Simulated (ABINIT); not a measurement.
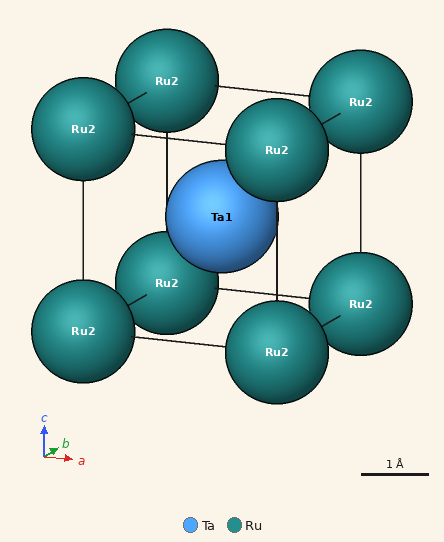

*The input geometry (spheres-only view of the cell of the calculation, seen slightly off an axis; atoms are numbered from 1 in the order of the input).*

TaRu: geometry relaxation (part 1 of 2)

The run: geometry relaxation of TaRu (2 atoms in the cell). Method and program: Kohn-Sham DFT of a periodic cell, PBE, JTH PAW PBE v2.0, no spin polarisation (ABINIT 10.8.3).

The structure derives from an entry of the Crystallography Open Database. The geometry was changed: uniaxial strain of -1 %.

**Input**
```
# Pseudopotentials
pp_dirpath "./"
pseudos "Ta.GGA_PBE-JTH.xml, Ru.GGA_PBE-JTH.xml"

# Structure
acell 3*1.0 Angstrom
rprim
     3.1870000000     0.0000000000     0.0000000000
     0.0000000000     3.1870000000     0.0000000000
     0.0000000000     0.0000000000     3.1551300000
ntypat 2
znucl 73 44
natom 2
typat 1 2
xred
     0.5000000000     0.5000000000     0.5000000000
     0.0000000000     0.0000000000     0.0000000000
chkprim 0
chksymtnons 0
tolsym 1.0e-6

# Plane-wave basis
ecut 19.0
pawecutdg 38.0
pawxcdev 0

# k points
kptopt 1
ngkpt 5 5 5
nshiftk 1
shiftk 0.0 0.0 0.0

# Exchange and correlation
ixc 11

# Bands and occupations
nband 19
occopt 3
tsmear 0.05 eV

# SCF cycle
nstep 100
tolvrs 1.0e-9

# Output
iomode 3
prtwf 0
prtden 0
prteig 0
prtebands 0
enunit 1
prtvol 2

# Relaxation
ionmov 22
ntime 60
tolmxf 0.0002
```

Run as:
```bash
abinit run.abi > log 2>&1
```

**The program's output**
```
.Version 10.8.3 of ABINIT
 Symmetries : space group P4/m m m (#123); Bravais tP (primitive tetrag.)
================================================================================
 Values of the parameters that define the memory need of the present run
     intxc =       0    ionmov =      22      iscf =      17    lmnmax =      18
     lnmax =       6     mgfft =      24  mpssoang =       3    mqgrid =    3001
     natom =       2  nloc_mem =       2    nspden =       1   nspinor =       1
    nsppol =       1      nsym =      16    n1xccc =       1    ntypat =       2
    occopt =       3   xclevel =       2
       mpw =         869          nfft =       13824          nkpt =          18
 PAW method is used; the additional fine FFT grid is defined by:
   mgfftf=        36    nfftf =     46656
================================================================================
================================================================================

--------------------------------------------------------------------------------
------------- Echo of variables that govern the present computation ------------
--------------------------------------------------------------------------------
 -outvars: echo values of preprocessed input variables --------
            acell      1.8897261259E+00  1.8897261259E+00  1.8897261259E+00 Bohr
              amu      1.80947900E+02  1.01070000E+02
          chkprim           0
      chksymtnons           0
             ecut      1.90000000E+01 Hartree
           enunit           1
           ionmov          22
              ixc          11
         kptrlatt        5    0    0      0    5    0      0    0    5
          kptrlen      2.98116580E+01
            natom           2
            nband          19
            ngfft          24      24      24
          ngfftdg          36      36      36
             nkpt          18
            nstep         100
             nsym          16
            ntime          60
           ntypat           2
           occopt           3
        pawecutdg      3.80000000E+01 Hartree
         pawxcdev           0
           prtden           0
        prtebands           0
           prteig           0
           prtvol           2
            prtwf           0
            rprim      3.1870000000E+00  0.0000000000E+00  0.0000000000E+00
                       0.0000000000E+00  3.1870000000E+00  0.0000000000E+00
                       0.0000000000E+00  0.0000000000E+00  3.1551300000E+00
          spgroup         123
           tolmxf      2.00000000E-04
           tolsym      1.00000000E-06
           tolvrs      1.00000000E-09
           tsmear      1.83746611E-03 Hartree
            typat      1  2
           useylm           1
           xangst      1.5935000000E+00  1.5935000000E+00  1.5775650000E+00
                       0.0000000000E+00  0.0000000000E+00  0.0000000000E+00
            xcart      3.0112785816E+00  3.0112785816E+00  2.9811657958E+00
                       0.0000000000E+00  0.0000000000E+00  0.0000000000E+00
             xred      5.0000000000E-01  5.0000000000E-01  5.0000000000E-01
                       0.0000000000E+00  0.0000000000E+00  0.0000000000E+00
            znucl       73.00000   44.00000

================================================================================

 chkinp: Checking input parameters for consistency.

================================================================================
== DATASET  1 ==================================================================

--- !DatasetInfo
iteration_state: {dtset: 1, }
dimensions: {natom: 2, nkpt: 18, mband: 19, nsppol: 1, nspinor: 1, nspden: 1, mpw: 869, }
cutoff_energies: {ecut:  19.0, pawecutdg:  38.0, }
electrons: {nelect:   2.90000000E+01, charge:   0.00000000E+00, occopt:   3.00000000E+00, tsmear:   1.83746611E-03, }
meta: {optdriver: 0, ionmov: 22, optcell: 0, iscf: 17, paral_kgb: 0, }
...

 Exchange-correlation functional for the present dataset will be:
  GGA: Perdew-Burke-Ernzerhof functional - ixc=11
  J.P.Perdew, K.Burke, M.Ernzerhof, PRL 77, 3865 (1996)

 Real(R)+Recip(G) space primitive vectors, cartesian coordinates (Bohr,Bohr^-1):
 R(1)=  6.0225572  0.0000000  0.0000000  G(1)=  0.1660424  0.0000000  0.0000000
 R(2)=  0.0000000  6.0225572  0.0000000  G(2)=  0.0000000  0.1660424  0.0000000
 R(3)=  0.0000000  0.0000000  5.9623316  G(3)=  0.0000000  0.0000000  0.1677196
 Unit cell volume ucvol=  2.1626089E+02 bohr^3
 Angles (23,13,12)=  9.00000000E+01  9.00000000E+01  9.00000000E+01 degrees

 Coarse grid specifications (used for wave-functions):

 getcut: wavevector=  0.0000  0.0000  0.0000  ngfft=  24  24  24
         ecut(hartree)=     19.000   => boxcut(ratio)=   2.03090

 Fine grid specifications (used for densities):

 getcut: wavevector=  0.0000  0.0000  0.0000  ngfft=  36  36  36
         ecut(hartree)=     38.000   => boxcut(ratio)=   2.15409

--- Pseudopotential description ------------------------------------------------
- pspini: atom type   1  psp file is ./Ta.GGA_PBE-JTH.xml
 Pseudopotential format is: paw10
 basis_size (lnmax)=  6 (lmn_size= 18), orbitals=   0   0   1   1   2   2
 Spheres core radius: rc_sph= 2.41973345
 Shapefunction is SIN type: shapef(r)=[sin(pi*r/rshp)/(pi*r/rshp)]**2
 Radius for shape functions =  2.11065461
 Compensation charge density is not taken into account in XC energy/potential

- pspini: atom type   2  psp file is ./Ru.GGA_PBE-JTH.xml
 Pseudopotential format is: paw10
 basis_size (lnmax)=  6 (lmn_size= 18), orbitals=   0   0   1   1   2   2
 Spheres core radius: rc_sph= 2.21046734
 Shapefunction is SIN type: shapef(r)=[sin(pi*r/rshp)/(pi*r/rshp)]**2
 Radius for shape functions =  2.00219127
 Compensation charge density is not taken into account in XC energy/potential

   3.16297741E+03                                ecore*ucvol(ha*bohr**3)
--------------------------------------------------------------------------------

================================================================================

=== [ionmov=22] Limited-memory Broyden-Fletcher-Goldfarb-Shanno method
================================================================================

--- Iteration: ( 1/60) Internal Cycle: (1/1)
--------------------------------------------------------------------------------

---SELF-CONSISTENT-FIELD CONVERGENCE--------------------------------------------

--- !BeginCycle
iteration_state: {dtset: 1, itime: 1, icycle: 1, }
solver: {iscf: 17, nstep: 100, nline: 4, wfoptalg: 10, }
tolerances: {tolvrs: 1.00E-09, }
...

     iter   Etot(hartree)      deltaE(h)  residm     nres2
 ETOT  1  -149.64923260314    -1.496E+02 1.494E+01 2.614E+01
 ETOT  2  -154.88762699808    -5.238E+00 2.199E-01 4.261E+01
 ETOT  3  -154.70972263199     1.779E-01 6.761E-02 7.394E+00
 ETOT  4  -154.70819004604     1.533E-03 2.127E-01 3.660E+00
 ETOT  5  -154.69008607594     1.810E-02 8.084E-02 2.800E+00
 ETOT  6  -154.68586210352     4.224E-03 9.941E-03 1.228E-01
 ETOT  7  -154.68587158467    -9.481E-06 2.517E-03 1.120E-01
 ETOT  8  -154.68553668910     3.349E-04 5.077E-03 9.370E-03
 ETOT  9  -154.68555641625    -1.973E-05 1.736E-03 8.848E-03
 ETOT 10  -154.68554232161     1.409E-05 8.813E-04 1.227E-03
 ETOT 11  -154.68554021073     2.111E-06 2.400E-03 5.575E-05
 ETOT 12  -154.68554025629    -4.556E-08 8.149E-04 1.497E-06
 ETOT 13  -154.68554026040    -4.113E-09 2.072E-03 5.367E-07
 ETOT 14  -154.68554025984     5.587E-10 5.509E-04 1.437E-08
 ETOT 15  -154.68554025982     2.012E-11 1.328E-03 7.790E-10

 At SCF step   15       nres2   =  7.79E-10 < tolvrs=  1.00E-09 =>converged.

 Cartesian components of stress tensor (hartree/bohr^3)
  sigma(1 1)=  2.42903124E-05  sigma(3 2)=  0.00000000E+00
  sigma(2 2)=  2.42903124E-05  sigma(3 1)=  0.00000000E+00
  sigma(3 3)=  6.74083073E-05  sigma(2 1)=  0.00000000E+00

--- !ResultsGS
iteration_state: {dtset: 1, itime: 1, icycle: 1, }
comment   : Summary of ground state results
lattice_vectors:
- [  6.0225572,   0.0000000,   0.0000000, ]
- [  0.0000000,   6.0225572,   0.0000000, ]
- [  0.0000000,   0.0000000,   5.9623316, ]
lattice_lengths: [   6.02256,    6.02256,    5.96233, ]
lattice_angles: [ 90.000,  90.000,  90.000, ] # degrees, (23, 13, 12)
lattice_volume:   2.1626089E+02
convergence: {deltae:  2.012E-11, res2:  7.790E-10, residm:  1.328E-03, diffor: null, }
etotal    :  -1.54685540E+02
entropy   :   0.00000000E+00
fermie    :   2.83001789E-01
cartesian_stress_tensor: # hartree/bohr^3
- [  2.42903124E-05,   0.00000000E+00,   0.00000000E+00, ]
- [  0.00000000E+00,   2.42903124E-05,   0.00000000E+00, ]
- [  0.00000000E+00,   0.00000000E+00,   6.74083073E-05, ]
pressure_GPa:  -1.1375E+00
xred      :
- [  5.0000E-01,   5.0000E-01,   5.0000E-01, Ta]
- [  0.0000E+00,   0.0000E+00,   0.0000E+00, Ru]
cartesian_forces: # hartree/bohr
- [ -0.00000000E+00,  -0.00000000E+00,  -0.00000000E+00, ]
- [ -0.00000000E+00,  -0.00000000E+00,  -0.00000000E+00, ]
force_length_stats: {min:   0.00000000E+00, max:   0.00000000E+00, mean:   0.00000000E+00, }
...

 Integrated electronic density in atomic spheres:
 ------------------------------------------------
 Atom  Sphere_radius  Integrated_density
    1        2.41973         10.55215391
    2        2.21047         13.76126628

---OUTPUT-----------------------------------------------------------------------

 Cartesian coordinates (xcart) [bohr]
  3.01127858163405E+00  3.01127858163405E+00  2.98116579581771E+00
  0.00000000000000E+00  0.00000000000000E+00  0.00000000000000E+00
 Reduced coordinates (xred)
  5.00000000000000E-01  5.00000000000000E-01  5.00000000000000E-01
  0.00000000000000E+00  0.00000000000000E+00  0.00000000000000E+00
 Cartesian forces (fcart) [Ha/bohr]; max,rms= 0.00000E+00 0.00000E+00 (free atoms)
 -0.00000000000000E+00 -0.00000000000000E+00 -0.00000000000000E+00
 -0.00000000000000E+00 -0.00000000000000E+00 -0.00000000000000E+00
 Gradient of E wrt nuclear positions in reduced coordinates (gred)
  0.00000000000000E+00  0.00000000000000E+00  0.00000000000000E+00
  0.00000000000000E+00  0.00000000000000E+00  0.00000000000000E+00
 Total energy (etotal) [Ha]= -1.54685540259825E+02

 At Broyd/MD step   1, gradients are converged :
  max grad (force/stress) = 0.0000E+00 < tolmxf= 2.0000E-04 ha/bohr (free atoms)

================================================================================

 ----iterations are completed or convergence reached----
```
